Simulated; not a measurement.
Molecular dynamics of CH₆InNS (part 1 of 2)

The run: molecular dynamics of CH₆InNS. Method and program: RKS revPBE-d3bjatm/def2-SVP.

The geometry comes from this level: PBE0-D4/def2-TZVP. Figures and captions count atoms from 1; the log counts them from 0 in places.

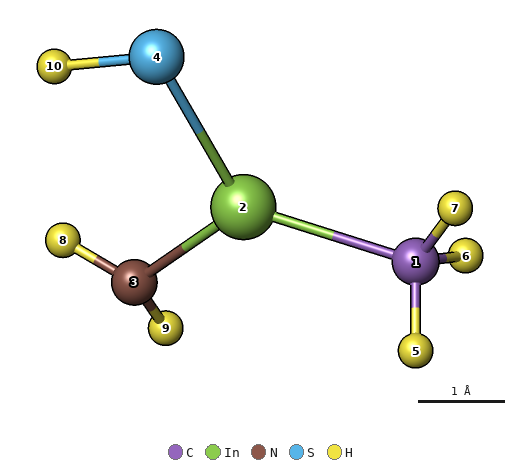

The starting structure (ball-and-stick view, seen at a tilt; atoms are numbered from 1 in the order of the input). Sticks mark near contacts. Bond lengths as drawn: C–H 1.09 Å, C–In 2.14 Å, H–N 1.01 Å, H–S 1.34 Å, In–N 2.02 Å and In–S 2.40 Å.

### Input file
```yaml
crystal:
  periodic: [false, false, false]
  atoms:
    - {symbol: C, position_ang: [-0.276055, 1.907231, 0.361517]}
    - {symbol: In, position_ang: [-0.065731, -0.213203, 0.204728]}
    - {symbol: N, position_ang: [0.767592, -1.173497, -1.362203]}
    - {symbol: S, position_ang: [-0.652390, -1.673642, 2.012511]}
    - {symbol: H, position_ang: [0.705931, 2.376638, 0.290039]}
    - {symbol: H, position_ang: [-0.900596, 2.281989, -0.450010]}
    - {symbol: H, position_ang: [-0.730213, 2.170331, 1.315706]}
    - {symbol: H, position_ang: [0.616667, -2.164128, -1.474735]}
    - {symbol: H, position_ang: [0.790907, -0.727721, -2.266620]}
    - {symbol: H, position_ang: [-0.256101, -2.784006, 1.369066]}
basis:
  gaussian: {orbitals: def2-SVP}
hamiltonian: {xc: {name: revPBE}, dispersion: d3bjatm}
md: {timestep: 1 fs, n_steps: 30, ensemble: nvt_nose_hoover, temperature: 300, initial_velocities: maxwell_boltzmann, seed: 948}
```

Machine: 4 threads of Intel Xeon, 15 GiB of memory available, shared host.

Launched with:
```bash
dft run in.yaml --threads 4 --pin off --events-out ev --progress --plain --max-ram 10444MiB
```

### The program's output
```
Functional definition: revPBE
  name "revPBE"
  cite "Zhang & Yang, Phys. Rev. Lett. 80, 890 (1998) doi:10.1103/PhysRevLett.80.890"
  cite "Perdew, Burke & Ernzerhof, Phys. Rev. Lett. 77, 3865 (1996) doi:10.1103/PhysRevLett.77.3865"
  parameter kappa = 1.245
  parameter beta = 0.06672455060314922
  exchange = pbe_x(kappa = kappa, mu = beta*pi^2/3)
  correlation = pbe_c(beta = beta)
1199 factors; their error is unknown
mean field evaluation 1: about -18611.5006 eV, gradient 8.4e1 eV
mean field evaluation 2: about -18545.2092 eV, gradient 1.5e2 eV
mean field evaluation 4: about -18627.4645 eV, gradient 1.6e1 eV
mean field evaluation 8: about -18628.1507 eV, gradient 1.7e-1 eV
mean field evaluation 16: about -18628.1064 eV, gradient 1.0e-3 eV
mean field -18628.10638185 eV, -684.5702829490 hartree, gradient 4.7e-5 eV, S^2 0.000000; 0 other end points of the search recorded, 0 dependent functions left out
the calculation of the forces begins
reference -18628.10643919 eV, -684.5702850563 hartree; 28, 28 occupied and 74, 74 virtual orbitals, 1199 factors
md step     0: t =     0.00 fs  T =   300.0 K  F+E_penalty+E_count = -18628.55426847 eV  E_kin = 0.310224 eV  conserved = -18628.24404447 eV  (28 SCF iters)
these checks for a lower state are left out or cut short: starts, cluster_reference, orbital_swaps, neighbouring_geometries, increment
1199 factors; their error is unknown
mean field -18628.11185511 eV, -684.5704840875 hartree, gradient 2.1e-5 eV, S^2 0.000000; 0 other end points of the search recorded, 0 dependent functions left out
the calculation of the forces begins
reference -18628.11191235 eV, -684.5704861910 hartree; 28, 28 occupied and 74, 74 virtual orbitals, 1199 factors
md step     1: t =     1.00 fs  T =   304.4 K  F+E_penalty+E_count = -18628.55952155 eV  E_kin = 0.314815 eV  conserved = -18628.24470633 eV  (29 SCF iters, 3 dispersion substeps)
[... from here on the SCF iterations and repeated set-up lines of each step are left out, up to the last step ...]
md step     2: t =     2.00 fs  T =   268.2 K  F+E_penalty+E_count = -18628.51934339 eV  E_kin = 0.277308 eV  conserved = -18628.24203560 eV  (30 SCF iters, 3 dispersion substeps)
md step     3: t =     3.00 fs  T =   224.7 K  F+E_penalty+E_count = -18628.47193785 eV  E_kin = 0.232339 eV  conserved = -18628.23960448 eV  (30 SCF iters, 3 dispersion substeps)
md step     4: t =     4.00 fs  T =   207.3 K  F+E_penalty+E_count = -18628.45407068 eV  E_kin = 0.214364 eV  conserved = -18628.23972759 eV  (30 SCF iters, 3 dispersion substeps)
md step     5: t =     5.00 fs  T =   213.9 K  F+E_penalty+E_count = -18628.46357027 eV  E_kin = 0.221225 eV  conserved = -18628.24239469 eV  (29 SCF iters, 3 dispersion substeps)
md step     6: t =     6.00 fs  T =   211.6 K  F+E_penalty+E_count = -18628.46255201 eV  E_kin = 0.218817 eV  conserved = -18628.24382540 eV  (29 SCF iters, 3 dispersion substeps)
md step     7: t =     7.00 fs  T =   188.5 K  F+E_penalty+E_count = -18628.43525634 eV  E_kin = 0.194876 eV  conserved = -18628.24052222 eV  (30 SCF iters, 3 dispersion substeps)
md step     8: t =     8.00 fs  T =   183.4 K  F+E_penalty+E_count = -18628.42838481 eV  E_kin = 0.189700 eV  conserved = -18628.23888797 eV  (30 SCF iters, 3 dispersion substeps)
md step     9: t =     9.00 fs  T =   213.5 K  F+E_penalty+E_count = -18628.46328045 eV  E_kin = 0.220816 eV  conserved = -18628.24274940 eV  (30 SCF iters, 3 dispersion substeps)
md step    10: t =    10.00 fs  T =   235.6 K  F+E_penalty+E_count = -18628.48768641 eV  E_kin = 0.243634 eV  conserved = -18628.24444390 eV  (29 SCF iters, 3 dispersion substeps)
md step    11: t =    11.00 fs  T =   224.5 K  F+E_penalty+E_count = -18628.47382464 eV  E_kin = 0.232105 eV  conserved = -18628.24222997 eV  (29 SCF iters, 3 dispersion substeps)
md step    12: t =    12.00 fs  T =   204.8 K  F+E_penalty+E_count = -18628.45111239 eV  E_kin = 0.211772 eV  conserved = -18628.23997396 eV  (30 SCF iters, 3 dispersion substeps)
md step    13: t =    13.00 fs  T =   206.7 K  F+E_penalty+E_count = -18628.45311326 eV  E_kin = 0.213749 eV  conserved = -18628.24012860 eV  (29 SCF iters, 3 dispersion substeps)
md step    14: t =    14.00 fs  T =   228.0 K  F+E_penalty+E_count = -18628.47747774 eV  E_kin = 0.235821 eV  conserved = -18628.24257339 eV  (30 SCF iters, 3 dispersion substeps)
md step    15: t =    15.00 fs  T =   236.6 K  F+E_penalty+E_count = -18628.48808776 eV  E_kin = 0.244666 eV  conserved = -18628.24451346 eV  (30 SCF iters, 3 dispersion substeps)
md step    16: t =    16.00 fs  T =   212.7 K  F+E_penalty+E_count = -18628.46061102 eV  E_kin = 0.219944 eV  conserved = -18628.24193776 eV  (30 SCF iters, 3 dispersion substeps)
md step    17: t =    17.00 fs  T =   191.9 K  F+E_penalty+E_count = -18628.43508741 eV  E_kin = 0.198414 eV  conserved = -18628.23811775 eV  (30 SCF iters, 3 dispersion substeps)
md step    18: t =    18.00 fs  T =   217.3 K  F+E_penalty+E_count = -18628.46354143 eV  E_kin = 0.224665 eV  conserved = -18628.24051200 eV  (29 SCF iters, 3 dispersion substeps)
md step    19: t =    19.00 fs  T =   262.0 K  F+E_penalty+E_count = -18628.51356204 eV  E_kin = 0.270967 eV  conserved = -18628.24446873 eV  (29 SCF iters, 3 dispersion substeps)
md step    20: t =    20.00 fs  T =   275.7 K  F+E_penalty+E_count = -18628.52688272 eV  E_kin = 0.285121 eV  conserved = -18628.24390974 eV  (29 SCF iters, 3 dispersion substeps)
md step    21: t =    21.00 fs  T =   260.3 K  F+E_penalty+E_count = -18628.50749243 eV  E_kin = 0.269185 eV  conserved = -18628.24073477 eV  (29 SCF iters, 3 dispersion substeps)
md step    22: t =    22.00 fs  T =   255.1 K  F+E_penalty+E_count = -18628.50039152 eV  E_kin = 0.263828 eV  conserved = -18628.23926653 eV  (29 SCF iters, 3 dispersion substeps)
md step    23: t =    23.00 fs  T =   279.2 K  F+E_penalty+E_count = -18628.52703231 eV  E_kin = 0.288720 eV  conserved = -18628.24130999 eV  (30 SCF iters, 3 dispersion substeps)
md step    24: t =    24.00 fs  T =   305.0 K  F+E_penalty+E_count = -18628.55682900 eV  E_kin = 0.315344 eV  conserved = -18628.24480924 eV  (29 SCF iters, 3 dispersion substeps)
md step    25: t =    25.00 fs  T =   289.0 K  F+E_penalty+E_count = -18628.54009958 eV  E_kin = 0.298868 eV  conserved = -18628.24488844 eV  (29 SCF iters, 3 dispersion substeps)
md step    26: t =    26.00 fs  T =   235.2 K  F+E_penalty+E_count = -18628.47956533 eV  E_kin = 0.243250 eV  conserved = -18628.24026996 eV  (29 SCF iters, 3 dispersion substeps)
md step    27: t =    27.00 fs  T =   200.2 K  F+E_penalty+E_count = -18628.44122056 eV  E_kin = 0.207009 eV  conserved = -18628.23842258 eV  (30 SCF iters, 3 dispersion substeps)
md step    28: t =    28.00 fs  T =   207.9 K  F+E_penalty+E_count = -18628.45227219 eV  E_kin = 0.214954 eV  conserved = -18628.24178475 eV  (30 SCF iters, 3 dispersion substeps)
md step    29: t =    29.00 fs  T =   218.9 K  F+E_penalty+E_count = -18628.46575717 eV  E_kin = 0.226377 eV  conserved = -18628.24412725 eV  (29 SCF iters, 3 dispersion substeps)
these checks for a lower state are left out or cut short: starts, cluster_reference, orbital_swaps, neighbouring_geometries, increment
1199 factors; their error is unknown
mean field -18628.00933058 eV, -684.5667163805 hartree, gradient 2.6e-5 eV, S^2 0.000000; 0 other end points of the search recorded, 0 dependent functions left out
the calculation of the forces begins
reference -18628.00938870 eV, -684.5667185164 hartree; 28, 28 occupied and 74, 74 virtual orbitals, 1199 factors
1199 factors; their error is unknown
mean field evaluation 256: about -18627.9618 eV, gradient 5.6e0 eV
mean field -18628.00933058 eV, -684.5667163805 hartree, gradient 2.5e-5 eV, S^2 0.000000; 1 other end points of the search recorded, 0 dependent functions left out
the calculation of the forces begins
reference -18628.00938870 eV, -684.5667185164 hartree; 28, 28 occupied and 74, 74 virtual orbitals, 1199 factors
md step    30: t =    30.00 fs  T =   200.2 K  F+E_penalty+E_count = -18628.44466120 eV  E_kin = 0.206992 eV  conserved = -18628.24270491 eV  (29 SCF iters, 3 dispersion substeps)
```

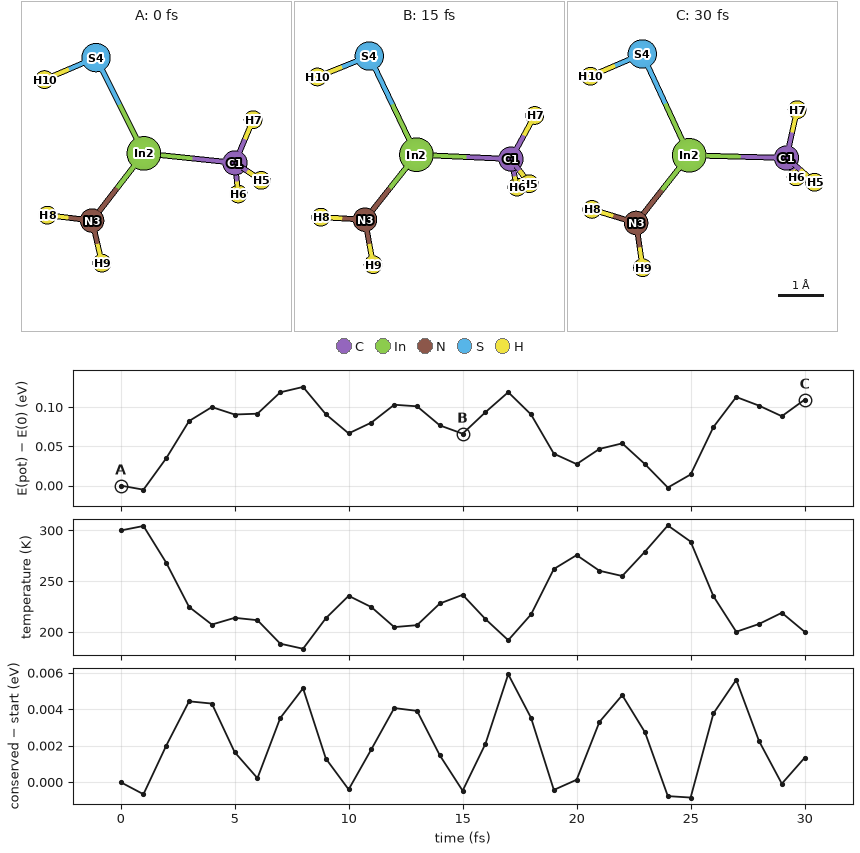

Frames of the molecular dynamics (ball-and-stick, seen at a tilt) above the curves, on which the letters mark them. The trajectory kept here has 31 frames over 30 fs. The temperature starts at 300 K, ranges from 183 to 305 K and averages 240 K over the second half. The potential energy ends 0.110 eV above its first value. The conserved quantity stays within 0.0068 eV. After an unweighted best fit of the last frame on the first, the root-mean-square displacement is 0.23 Å, and H6 has moved furthest (0.38 Å).

```
Total energy: -18628.44471932 eV, -684.5827166217 hartree
Atom 0 at    -0.204765     1.985832     0.509193 Å, force     0.550978    -0.344797     0.245319 eV/Å
Atom 1 at    -0.101659    -0.209348     0.157203 Å, force     0.520063    -0.050717    -0.352069 eV/Å
Atom 2 at     0.918017    -1.233189    -1.379894 Å, force    -0.268026    -0.587771     1.100370 eV/Å
Atom 3 at    -0.643250    -1.687332     2.105848 Å, force     0.197360    -0.064331    -0.517510 eV/Å
Atom 4 at     0.736118     2.547238     0.291871 Å, force    -0.099696    -0.448500    -0.059431 eV/Å
Atom 5 at    -1.017285     2.469543    -0.045928 Å, force    -0.401820     0.036027     0.006486 eV/Å
Atom 6 at    -0.360303     1.993123     1.607188 Å, force    -0.233308     0.311926    -0.085795 eV/Å
Atom 7 at     0.893565    -2.283826    -1.278811 Å, force     0.013922     1.244758    -0.634159 eV/Å
Atom 8 at     1.001875    -0.865811    -2.336689 Å, force    -0.139189    -0.403563     0.144777 eV/Å
Atom 9 at    -0.165381    -2.817979     1.476813 Å, force    -0.140285     0.306968     0.152012 eV/Å
Dipole moment:     0.022775     0.142447    -0.467419 e Å
```

### Trajectory as extended XYZ (Å, eV, eV/Å), 20 of the 31 frames kept, from step=0 to step=30
```
10
Properties=species:S:1:pos:R:3:forces:R:3 step=0 time_fs=0.0 energy=-18628.55427 temperature=300.0
C    -0.2761    1.9072    0.3615    0.0220  -0.0676  -0.0017
In   -0.0657   -0.2132    0.2047   -0.1309   0.2303   0.0382
N     0.7676   -1.1735   -1.3622    0.3912   0.0328   0.1731
S    -0.6524   -1.6736    2.0125   -0.2931   0.0511   0.7194
H     0.7059    2.3766    0.2900    0.5259   0.2488  -0.0295
H    -0.9006    2.2820   -0.4500   -0.3410   0.1895  -0.4338
H    -0.7302    2.1703    1.3157   -0.2460   0.1373   0.5189
H     0.6167   -2.1641   -1.4747   -0.0999  -0.6993  -0.0920
H     0.7909   -0.7277   -2.2666    0.0190   0.3016  -0.6404
H    -0.2561   -2.7840    1.3691    0.1527  -0.4243  -0.2523
10
Properties=species:S:1:pos:R:3:forces:R:3 step=2 time_fs=2.0 energy=-18628.51934 temperature=268.2
C    -0.2773    1.9058    0.3785   -0.0314   0.5413  -0.4061
In   -0.0673   -0.2137    0.2000   -0.2499   0.2762   0.3363
N     0.7701   -1.1724   -1.3526    0.2594  -1.4089  -0.8030
S    -0.6513   -1.6729    2.0171   -0.2074  -0.1463   0.5604
H     0.7170    2.3697    0.2787    0.2837   0.0501  -0.0423
H    -0.8955    2.2992   -0.4636   -0.0017  -0.0807   0.3173
H    -0.6804    2.2173    1.3538   -0.2599  -0.0413   0.1064
H     0.6490   -2.2244   -1.4399    0.1538   1.5481  -0.1706
H     0.8018   -0.6789   -2.2609   -0.0200  -0.5440   0.2270
H    -0.2476   -2.7955    1.3777    0.0735  -0.1945  -0.1252
10
Properties=species:S:1:pos:R:3:forces:R:3 step=3 time_fs=3.0 energy=-18628.47194 temperature=224.7
C    -0.2779    1.9056    0.3865    0.0730   0.9081  -0.4023
In   -0.0680   -0.2139    0.1976   -0.2964   0.2915   0.4637
N     0.7716   -1.1732   -1.3484    0.2926  -1.4381  -1.0684
S    -0.6508   -1.6726    2.0196   -0.1312  -0.3331   0.4290
H     0.7276    2.3676    0.2724    0.0084  -0.1010  -0.0181
H    -0.8939    2.3073   -0.4676    0.1182  -0.1780   0.6030
H    -0.6593    2.2407    1.3758   -0.1949  -0.1834  -0.2455
H     0.6669   -2.2366   -1.4246    0.1538   1.8659  -0.2524
H     0.8070   -0.6603   -2.2569   -0.0248  -0.8424   0.5035
H    -0.2421   -2.8048    1.3798    0.0012   0.0104  -0.0125
10
Properties=species:S:1:pos:R:3:forces:R:3 step=5 time_fs=5.0 energy=-18628.46357 temperature=213.9
C    -0.2789    1.9075    0.4018    0.4755   1.2680  -0.1931
In   -0.0697   -0.2142    0.1930   -0.3506   0.3132   0.6596
N     0.7753   -1.1774   -1.3424    0.3920  -0.2592  -0.7635
S    -0.6500   -1.6723    2.0250   -0.0011  -0.6299   0.2018
H     0.7466    2.3592    0.2596   -0.4017  -0.2987   0.0486
H    -0.8868    2.3180   -0.4571    0.0829  -0.1819   0.7072
H    -0.6223    2.2810    1.4099   -0.1246  -0.4113  -0.6988
H     0.7068   -2.2101   -1.4021    0.0251   0.7010  -0.4114
H     0.8169   -0.6483   -2.2342    0.0219  -0.8485   0.2803
H    -0.2316   -2.8212    1.3847   -0.1193   0.3473   0.1694
```

The run behind this (10 atoms in its input) needed 15 s of wall time on 4 threads of Intel Xeon 6975P-C. The machine was shared, and the program was a development build.
